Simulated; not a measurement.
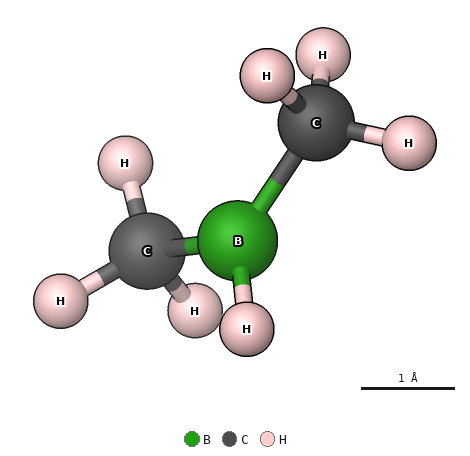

*The structure as given in the input (ball-and-stick view, seen at a tilt).*

Bond lengths as drawn: B–C 1.56 Å, B–H 1.21 Å and C–H 1.10 to 1.11 Å.

**Single-point calculation, with input and output: C$_{2}$H$_{7}$B**

System: C$_{2}$H$_{7}$B.
Method: RKS PBE0-D4/def2-SVP.

The geometry comes from this level: PBE-D4/def2-TZVP.

### Input
```yaml
crystal:
  periodic: [false, false, false]
  atoms:
    - {symbol: B, position_ang: [-0.287171, -0.490185, -0.015133]}
    - {symbol: C, position_ang: [1.273088, -0.552682, -0.001273]}
    - {symbol: C, position_ang: [-1.100686, 0.842742, 0.006376]}
    - {symbol: H, position_ang: [1.549880, -0.817431, 1.040397]}
    - {symbol: H, position_ang: [1.784092, 0.393560, -0.232002]}
    - {symbol: H, position_ang: [1.692370, -1.364040, -0.615354]}
    - {symbol: H, position_ang: [-1.478154, 0.981900, -1.027692]}
    - {symbol: H, position_ang: [-0.523234, 1.744174, 0.258423]}
    - {symbol: H, position_ang: [-2.008443, 0.795219, 0.627397]}
    - {symbol: H, position_ang: [-0.901743, -1.533247, -0.041138]}
basis:
  gaussian: {orbitals: def2-SVP, initial_orbitals: start.molden}
hamiltonian: {xc: pbe0, dispersion: d4}
output: {orbitals: {seedname: orbitals}}
```

Launch command:
```bash
dft run in.yaml --threads 2 --pin off --events-out ev --progress --plain --max-ram 4352MiB
```

### Output
```
Functional definition: PBE0
  name "PBE0"
  cite "Adamo & Barone, J. Chem. Phys. 110, 6158 (1999) doi:10.1063/1.478522"
  cite "Perdew, Burke & Ernzerhof, Phys. Rev. Lett. 77, 3865 (1996) doi:10.1103/PhysRevLett.77.3865"
  parent pbe
  parameter a = 0.25
  parameter kappa = 0.804
  parameter beta = 0.06672455060314922
  exchange = (1 - a)*pbe_x(kappa = kappa, mu = beta*pi^2/3) + a*exact_x
  correlation = pbe_c(beta = beta)
876 factors; their error is unknown
mean field evaluation 1: about -2858.5764 eV, gradient 6.4e0 eV
mean field evaluation 2: about -2858.6658 eV, gradient 8.6e-2 eV
mean field evaluation 4: about -2858.6591 eV, gradient 8.7e-5 eV
mean field evaluation 8: about -2851.9747 eV, gradient 5.2e1 eV
mean field evaluation 16: about -2858.6591 eV, gradient 2.1e-2 eV
mean field -2858.65909508 eV, -105.0537840756 hartree, gradient 6.9e-6 eV, S^2 0.000000; 1 other end points of the search recorded, 0 dependent functions left out
reference -2858.65911946 eV, -105.0537849714 hartree; 12, 12 occupied and 65, 65 virtual orbitals, 876 factors
Total energy: -2858.76005429 eV, -105.0574942581 hartree
```

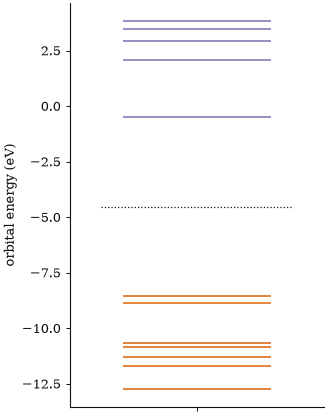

*Orbital energies near the frontier; the dotted line parts filled from empty levels, and levels within 0.02 eV of each other stand side by side.*

Highest filled −8.57 eV, lowest empty −0.51 eV, 8.06 eV apart.

### Key numbers

```tsv
quantity	value
outcome	converged
total energy	−2858.7601 eV
mean-field energy	−2858.6591 eV
dispersion energy	−0.1009 eV
SCF solution under orbital rotations	stable
HOMO	−8.57 eV
LUMO	−0.51 eV
hardware	2 threads of Arm Neoverse V1, 23 GiB of memory available, shared host
wall time	1.1 s (CPU time 2.1 s)
peak memory	0.13 GiB
```
